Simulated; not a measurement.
# LaOF (R-3m): the host for defect calculations

Before any defect goes in: LaOF (R-3m) at rest, and how it screens a charge.

Calculated with an electronic-structure code; plane-wave PAW DFT, PBEsol; relaxation of the host's cell and atoms; PAW set soft_1, in the first sound run; inputs show where later runs differ.

### Step 1. Set-up

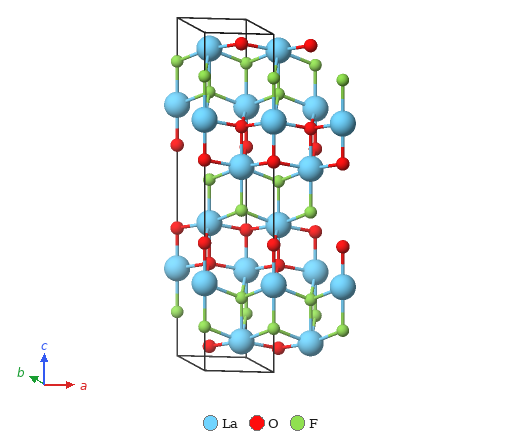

The starting structure, seen slightly off an axis (lanthanum blue, oxygen red, fluorine green). 2×1×1 cells are drawn. This picture shows the conventional cell, with its axes. Some periodic images of atoms are drawn too.

### Step 2. Host cell relaxation

Lattice and positions are set free, within the symmetry that the program keeps.

The input, cell/input.yaml:

```yaml
crystal:
  lattice:
    - [2.0211305, 1.1669002, 6.725896]
    - [-2.0211305, 1.1669002, 6.725896]
    - [0.0, -2.3338004, 6.725896]
  atoms:
    - { symbol: La, position: [0.74190204, 0.74190204, 0.74190204] }
    - { symbol: La, position: [0.25809796, 0.25809796, 0.25809796] }
    - { symbol: O, position: [0.62270183, 0.62270183, 0.62270183] }
    - { symbol: O, position: [0.37729817, 0.37729817, 0.37729817] }
    - { symbol: F, position: [0.87065869, 0.87065869, 0.87065869] }
    - { symbol: F, position: [0.12934131, 0.12934131, 0.12934131] }
basis:
  ecutwfc: 420
  xc_grid: 2
hamiltonian:
  xc: pbesol
  pseudopotentials: { kind: paw, paw: { folder: soft_1 }, xc_functional: pbe }
kpoints:
  mp_grid: { grid: [8, 8, 8] }
scf:
  occupations: { method: fixed }
  max_iter: 100
relax:
  f_tol: 0.005
  max_steps: 60
  cell: {}
output:
  forces: true
  stress: true
checkpoint:
  write: "../cell.run"
  compress: false
  write_wavefunctions: false
  write_every: 100000
```

On the command line:

```bash
> dft run input.yaml --threads 4 --pin off --max-ram 17899MiB --backend cpu --events-out ev --progress --plain --runs-dir out
```

Numbers of over 12 decimals in the logs are rounded to 6 here.

The log of the run:

```text
[... repeated set-up lines and file paths are left out, and long positions are rounded to six places ...]
basis.fft_grid_basis auto: the FFT boxes are laid along the combinations [[1, 0, -1], [0, 1, -1], [0, 0, 1]] of the cell's own vectors, 4.042, 4.042 and 7.119 Å long. The dense box has 30×30×48 points. [...]
Engine: dft, aarch64-unknown-linux-gnu
Pseudopotentials: kind: paw
Pseudopotential: La, paw, valence charge 11, recommended cutoff 420 eV (normal), soft_1/La.paw
Pseudopotential: O, paw, valence charge 6, recommended cutoff 420 eV (normal), soft_1/O.paw
Pseudopotential: F, paw, valence charge 7, recommended cutoff 420 eV (normal), soft_1/F.paw
Functional definition: PBEsol
  exchange = pbesol_x
  correlation = pbesol_c
Crystal: 6 atoms, lattice volume = 95.176 Å³
Basis set: ecut = 420 eV, 1865 PW (Γ), FFT grids on a1−a3, a2−a3, a3, exchange–correlation on 60×60×96 points (8 copies of the dense FFT grid, shifted against one another)
Bands: 30, of which v1, the nominal top of the filled ones, is band 24 counted from 1 (23 counted from 0)
Symmetry: 12 space group operations
Space group: R-3m (ITA 166), of the structure as read, at distance tolerance 4.6e-5 Å
k-points: 65 of 512
Non-local potential: La, projectors of the file, l = 0: 3, l = 1: 2, l = 2: 2, l = 3: 3
Non-local potential: O, projectors of the file, l = 0: 2, l = 1: 2, l = 2: 1
Non-local potential: F, projectors of the file, l = 0: 2, l = 1: 2, l = 2: 1
PAW form: soft (Blöchl's): semilocal exchange-correlation on the pseudo side does not see the compensation charge
PAW frozen core: La, regenerated for the run's functional, and the local potential with it (the file was generated under x = pbe(κ = 0.804, μ = 0.219515), c = pbe(β = 0.066725))
PAW frozen core: O, regenerated for the run's functional, and the local potential with it (the file was generated under x = pbe(κ = 0.804, μ = 0.219515), c = pbe(β = 0.066725))
PAW frozen core: F, regenerated for the run's functional, and the local potential with it (the file was generated under x = pbe(κ = 0.804, μ = 0.219515), c = pbe(β = 0.066725))
PAW one-centre angular grid: La, 590 points (default); XC on 64 Gauss nodes
PAW one-centre angular grid: O, 110 points (default); XC on 64 Gauss nodes
PAW one-centre angular grid: F, 110 points (default); XC on 64 Gauss nodes
Initial density: superposition of atomic densities (chi_scale 0.1, normalization cell, long waves kept (reshape's long-wave potential 0.34 eV rms))
Initial wavefunctions: pseudopotential atomic-orbital guess
Functional: x = pbesol(κ = 0.804, μ = 0.123457), c = pbesol(β = 0.046)
SCF iter   1: F=—  HF=-15074.783339 eV  |F-HF|=—  |Δ(HF+E_count)|=         —  Δρ=4.22e-1  dr2=2.58e2  ethr=3.10e-3  ⟨swp⟩=4.7  Hψ=7565  notcnv=0  defer=107
preconditioner: auto → Resta (q_TF=auto, 2.434 Å⁻¹)  ε∞=6.8  [insulator: Δε(μ)=0.033 eV  Ē_g=10.502 eV  n_scr=28 (ndim 8)  ℏωp=25.2 eV  f_vac=0.000  ε∞_Penn≈6.8]
SCF iter   2: F=—  HF=-15074.716728 eV  |F-HF|=—  |Δ(HF+E_count)|=   6.66e-2  Δρ=2.87e-1  dr2=4.75e1  ethr=3.10e-3  ⟨swp⟩=9.2  Hψ=16737  notcnv=0  defer=285
SCF iter   3: F=—  HF=-15061.329255 eV  |F-HF|=—  |Δ(HF+E_count)|=    1.34e1  Δρ=1.18e-1  dr2=9.97e0  ethr=3.10e-3  ⟨swp⟩=5.0  Hψ=5908  notcnv=0  defer=168
automatic band count: iteration 3 solves 29 bands in place of 30: the levels show a gap, and the empty bands left out lie too high to hold charge; the band table lists the bands solved (type scf.n_extra_bands for more)
SCF iter   4: F=—  HF=-15058.144450 eV  |F-HF|=—  |Δ(HF+E_count)|=    3.18e0  Δρ=1.76e-2  dr2=2.79e-1  ethr=3.10e-3  ⟨swp⟩=8.6  Hψ=8710  notcnv=0  defer=190
SCF iter   5: F=—  HF=-15058.117158 eV  |F-HF|=—  |Δ(HF+E_count)|=   2.73e-2  Δρ=8.02e-3  dr2=8.77e-2  ethr=5.82e-4  ⟨swp⟩=7.7  Hψ=5653  notcnv=0  defer=145
automatic band count: iteration 5 solves 28 bands in place of 29: the levels show a gap, and the empty bands left out lie too high to hold charge; the band table lists the bands solved (type scf.n_extra_bands for more)
SCF iter   6: F=—  HF=-15058.123665 eV  |F-HF|=—  |Δ(HF+E_count)|=   6.51e-3  Δρ=8.31e-3  dr2=7.77e-2  ethr=1.83e-4  ⟨swp⟩=4.8  Hψ=4296  notcnv=0  defer=126
SCF iter   7: F=—  HF=-15058.111564 eV  |F-HF|=—  |Δ(HF+E_count)|=   1.21e-2  Δρ=4.64e-3  dr2=2.42e-2  ethr=1.62e-4  ⟨swp⟩=6.6  Hψ=3891  notcnv=0  defer=126
SCF iter   8: F=—  HF=-15058.107926 eV  |F-HF|=—  |Δ(HF+E_count)|=   3.64e-3  Δρ=1.94e-3  dr2=6.13e-3  ethr=5.04e-5  ⟨swp⟩=3.7  Hψ=3234  notcnv=0  defer=125
SCF iter   9: F=—  HF=-15058.106549 eV  |F-HF|=—  |Δ(HF+E_count)|=   1.38e-3  Δρ=9.65e-4  dr2=1.30e-3  ethr=1.28e-5  ⟨swp⟩=6.1  Hψ=3376  notcnv=0  defer=139
SCF iter  10: F=—  HF=-15058.106171 eV  |F-HF|=—  |Δ(HF+E_count)|=   3.77e-4  Δρ=1.82e-4  dr2=3.40e-5  ethr=2.72e-6  ⟨swp⟩=5.9  Hψ=3918  notcnv=0  defer=135
SCF iter  11: F=—  HF=-15058.106186 eV  |F-HF|=—  |Δ(HF+E_count)|=   1.49e-5  Δρ=1.89e-5  dr2=4.68e-7  ethr=7.09e-8  ⟨swp⟩=2.2  Hψ=3464  notcnv=0  defer=123
SCF iter  12: F=-15058.106187 eV  HF=-15058.106187 eV  |F-HF|=1.41e-8  |Δ(HF+E_count)|=   9.71e-7  Δρ=5.06e-6  dr2=2.92e-8  ethr=2.08e-10  ⟨swp⟩=5.2  Hψ=7676  notcnv=0
SCF 1 converged in 12 iterations: F = -15058.106187 eV  dr2 = 2.92e-8
  greatest PAW one-centre occupation: 0.972 electrons in one spin orbital (limit 2), on the La atom at site 1 (counted from 0), in its partial waves of l = 0
relax step   1: F+E_penalty+E_count = -15058.10618716 eV  Δ(F+E_penalty+E_count) = +0.000e0 eV  max|allowed force component| = 1.190e-1 eV/Å  Δτ_max = 0.0000 Å  P = -2.504 GPa  Ω = 95.176 Å³  (12 SCF iters, dr2 threshold 1.00e-7 eV, accepted)
[... the SCF cycles and remarks between the steps are left out from here to the last step ...]
relax step   2: F+E_penalty+E_count = -15058.10583723 eV  Δ(F+E_penalty+E_count) = +3.499e-4 eV  max|allowed force component| = 1.384e-1 eV/Å  Δτ_max = 0.0077 Å  P = +3.444 GPa  Ω = 91.074 Å³  energy of the carried Pulay correction = +8.328e-3 eV  (7 SCF iters, dr2 threshold 6.00e-7 eV, rejected (line search))
relax step   3: F+E_penalty+E_count = -15058.12504300 eV  Δ(F+E_penalty+E_count) = -1.886e-2 eV  max|allowed force component| = 5.284e-2 eV/Å  Δτ_max = 0.0083 Å  P = -0.095 GPa  Ω = 93.404 Å³  energy of the carried Pulay correction = +3.552e-3 eV  (10 SCF iters, accepted)
relax step   4: F+E_penalty+E_count = -15058.12499929 eV  Δ(F+E_penalty+E_count) = +4.371e-5 eV  max|allowed force component| = 5.789e-2 eV/Å  Δτ_max = 0.0060 Å  P = +0.086 GPa  Ω = 93.325 Å³  energy of the carried Pulay correction = +3.713e-3 eV  (6 SCF iters, dr2 threshold 1.75e-7 eV, rejected (line search))
relax step   5: F+E_penalty+E_count = -15058.12532793 eV  Δ(F+E_penalty+E_count) = -2.849e-4 eV  max|allowed force component| = 8.075e-3 eV/Å  Δτ_max = 0.0027 Å  P = +0.014 GPa  Ω = 93.355 Å³  energy of the carried Pulay correction = +3.652e-3 eV  (9 SCF iters, accepted)
relax step   6: F+E_penalty+E_count = -15058.12529032 eV  Δ(F+E_penalty+E_count) = +3.761e-5 eV  max|allowed force component| = 4.374e-3 eV/Å  Δτ_max = 0.0015 Å  P = +0.000 GPa  Ω = 93.383 Å³  energy of the carried Pulay correction = +3.596e-3 eV  (6 SCF iters, dr2 threshold 4.08e-9 eV, accepted)
relax step   7: F+E_penalty+E_count = -15058.12219522 eV  Δ(F+E_penalty+E_count) = +3.095e-3 eV  max|allowed force component| = 4.331e-3 eV/Å  Δτ_max = 0.0000 Å  P = -0.074 GPa  Ω = 93.383 Å³  stress off target by 7.44e-2 GPa  SCF on the basis re-selected at this cell (its energy is not comparable with the rows above)  (6 SCF iters)
relax step   8: F+E_penalty+E_count = -15058.12246139 eV  Δ(F+E_penalty+E_count) = -2.662e-4 eV  max|allowed force component| = 2.645e-2 eV/Å  Δτ_max = 0.0018 Å  P = +0.132 GPa  Ω = 93.212 Å³  energy of the carried Pulay correction = +3.416e-4 eV  (6 SCF iters, dr2 threshold 1.39e-8 eV, rejected (line search))
relax step   9: F+E_penalty+E_count = -15058.12233279 eV  Δ(F+E_penalty+E_count) = -1.376e-4 eV  max|allowed force component| = 5.701e-4 eV/Å  Δτ_max = 0.0004 Å  P = +0.002 GPa  Ω = 93.322 Å³  energy of the carried Pulay correction = +1.216e-4 eV  (8 SCF iters, accepted)
iter 1 solved again at ethr=2.07e-8 eV; its pass at ethr=3.10e-3 eV (dr2=9.92e-6 eV) is discarded
SCF iter   1: F=—  HF=-15058.122246 eV  |F-HF|=—  |Δ(HF+E_count)|=         —  Δρ=3.64e-6  dr2=2.79e-9  ethr=2.07e-8  ⟨swp⟩=4.1  Hψ=13754  notcnv=0  defer=255
SCF iter   2: F=—  HF=-15058.122265 eV  |F-HF|=—  |Δ(HF+E_count)|=   1.87e-5  Δρ=1.84e-6  dr2=8.52e-10  ethr=5.81e-12  ⟨swp⟩=3.0  Hψ=4964  notcnv=0  defer=239
SCF iter   3: F=—  HF=-15058.122265 eV  |F-HF|=—  |Δ(HF+E_count)|=  6.31e-10  Δρ=1.14e-6  dr2=2.40e-10  ethr=1.78e-12  ⟨swp⟩=2.0  Hψ=2253  notcnv=0  defer=239
SCF iter   4: F=—  HF=-15058.122265 eV  |F-HF|=—  |Δ(HF+E_count)|=  5.02e-10  Δρ=4.17e-7  dr2=1.02e-10  ethr=1.00e-12  ⟨swp⟩=2.1  Hψ=2720  notcnv=0  defer=239
SCF iter   5: F=-15058.122265 eV  HF=-15058.122265 eV  |F-HF|=7.28e-12  |Δ(HF+E_count)|=  1.82e-11  Δρ=5.45e-8  dr2=2.03e-12  ethr=1.00e-12  ⟨swp⟩=4.7  Hψ=6753  notcnv=0
SCF 10 converged in 5 iterations: F = -15058.122265 eV  dr2 = 2.03e-12
relax step  10: F+E_penalty+E_count = -15058.12226470 eV  Δ(F+E_penalty+E_count) = +6.809e-5 eV  max|allowed force component| = 5.755e-4 eV/Å  Δτ_max = 0.0000 Å  P = +0.000 GPa  Ω = 93.322 Å³  stress off target by 6.02e-4 GPa  SCF on the basis re-selected at this cell (its energy is not comparable with the rows above)  (5 SCF iters)
basis re-selected at this cell: Δ(F+E_penalty+E_count) = +6.809e-5 eV, ΔP = -0.001 GPa vs the last step (what re-selecting the basis moved, of the pressure what is left beyond the Pulay correction that the steps carried, after the strain that the cell walked [...]
SCF converged after 5 iterations
Free energy (F): -15058.122265 eV
Harris-Foulkes:  -15058.122265 eV  (|F-HF|=7.28e-12)
Internal energy: -15058.122265 eV  (E = F + TS)
E sigma→0 (E₀):  -15058.122265 eV
Fermi energy:    8.378490 eV
--- Per-component energies (eV) ---
  E_band       = -80.762678
  E_kinetic    = 1107.269592
  E_local      = -2374.797372  (includes V_loc(G=0)·N_el)
  E_nonlocal   = 457.552005
  E_hartree    = 890.708169
  E_xc         = -580.480132
  E_vxc        = -671.347971  (∫ρ·V_xc dr)
  E_paw        = -11367.857310  (= ΣΔE_a)
  E_vpaw       = -380.858162  (= ΣTr[D̂ρ^β])
  E_aug_tail   = 0.002875  (compensation charges beyond the density's cutoff)
  E_ewald      = -3191.013626
  E_core_change = 0.493534  (= ΣΔE_core)
  E_smearing   = -0.000000  (= −TS)
  E_closure    = -0.000000  (closes the sum)
  Σ components = -15058.122265   (vs F -15058.122265, Δ=0.00e0)
--- Forces (eV/Å), atoms counted from 1 ---
  atom   1  La    -0.00000000    -0.00000000     0.00032551
  atom   2  La     0.00000000     0.00000000    -0.00032551
  atom   3  O      0.00000000     0.00000000    -0.00008211
  atom   4  O     -0.00000000    -0.00000000     0.00008211
  atom   5  F     -0.00000000    -0.00000000     0.00057546
  atom   6  F      0.00000000     0.00000000    -0.00057546
  max |Σ_I F_I| component: 0.00e0 eV/Å
--- Stress (GPa, compression-positive) ---
        0.000602      -0.000000      -0.000000
       -0.000000       0.000602       0.000000
       -0.000000       0.000000       0.000164
  P = ⅓ Tr σ = 0.0005 GPa (0.005 kbar)
--- Relaxed structure (8 steps of the walk, 5 accepted, 2 SCFs on fresh bases) ---
  F+E_penalty+E_count = -15058.12226470 eV   max|allowed force component| = 5.755e-4 eV/Å   (the final SCF, on the basis selected at the relaxed cell)
  cell:  # Å, volume = 93.3221 Å³
    - [2.006753, 1.158599, 6.689693]
    - [-2.006753, 1.158599, 6.689693]
    - [0, -2.317199, 6.689693]
  atoms:
    - { symbol: La, position: [0.741760, 0.741760, 0.741760] }
    - { symbol: La, position: [0.258240, 0.258240, 0.258240] }
    - { symbol: O, position: [0.623102, 0.623102, 0.623102] }
    - { symbol: O, position: [0.376898, 0.376898, 0.376898] }
    - { symbol: F, position: [0.871015, 0.871015, 0.871015] }
    - { symbol: F, position: [0.128985, 0.128985, 0.128985] }
```

Elapsed: 29 s, on 4 threads of Arm Neoverse V1, shared host; peak memory 0.52 GiB.

Relaxation path:

| step | energy less that of the first step (eV) | largest force component (eV/Å) | pressure (GPa) | volume (Å³) |
| --- | --- | --- | --- | --- |
| 1 | 0.0000 | 0.1190 | -2.50 | 95.18 |
| 2 | 0.0004 | 0.1384 | 3.44 | 91.07 |
| 3 | -0.0189 | 0.0528 | -0.10 | 93.40 |
| 4 | -0.0188 | 0.0579 | 0.09 | 93.32 |
| 5 | -0.0191 | 0.0081 | 0.01 | 93.36 |
| 6 | -0.0191 | 0.0044 | 0.00 | 93.38 |
| 7 | -0.0160 | 0.0043 | -0.07 | 93.38 |
| 8 | -0.0163 | 0.0265 | 0.13 | 93.21 |
| 9 | -0.0161 | 0.0006 | 0.00 | 93.32 |
| 10* | -0.0161 | 0.0006 | 0.00 | 93.32 |

Relaxation steps marked * repeat the geometry before them on a plane-wave basis chosen anew for their cell, so energy and pressure can jump there. The log counts 2 steps on a newly chosen plane-wave basis, not all of them marked here; energy and pressure can jump at such steps. Relaxation steps 2, 4, 8 were tried and not accepted.

The run keeps the 12 symmetry operations that it works with, so distortions that break them were not tested.

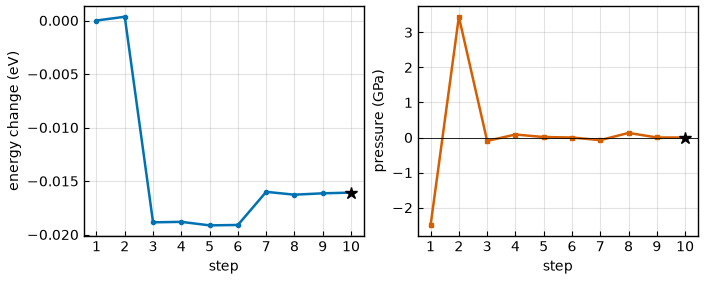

Energy and pressure along the relaxation. Stars mark steps on a basis chosen anew.

| conventional cell, symmetrised | before | after | change |
| --- | --- | --- | --- |
| a (Å) | 4.042 | 4.014 | -0.7 % |
| b (Å) | 4.042 | 4.014 | -0.7 % |
| c (Å) | 20.178 | 20.069 | -0.5 % |
| volume (Å³/atom) | 15.86 | 15.55 | -1.9 % |

The relaxed structure:

```xyz
6
Lattice="2.0068 1.1586 6.6897 -2.0068 1.1586 6.6897 0.0000 -2.3172 6.6897" Properties=species:S:1:pos:R:3 pbc="T T T"
La    0.0000    0.0000   14.8864
La    0.0000    0.0000    5.1826
O     0.0000    0.0000   12.5051
O     0.0000    0.0000    7.5640
F     0.0000    0.0000   17.4805
F     0.0000    0.0000    2.5886
```

This step gave:

- pressure: 4.56e-4 GPa

The relaxation ends with a largest force component of 5.7e-4 eV/Å and a pressure of 0.00 GPa.

(Continued in part 2 of 4.)

[Logs are printed without paths, hosts, clocks, repeated set-up lines and the standing remarks that a program may print on its own settings, such as how far it seeks lower states.]

[Hosts, paths, dates, database ids (printed as entryN), source tags and the programs' standing remarks are cut or masked in the printed files.]

[Runs of the host that timed out are not shown.]

[For some hosts the program warned that the k-mesh of the response run may be too coarse for force constants and the static dielectric constant; such warnings are not always shown.]
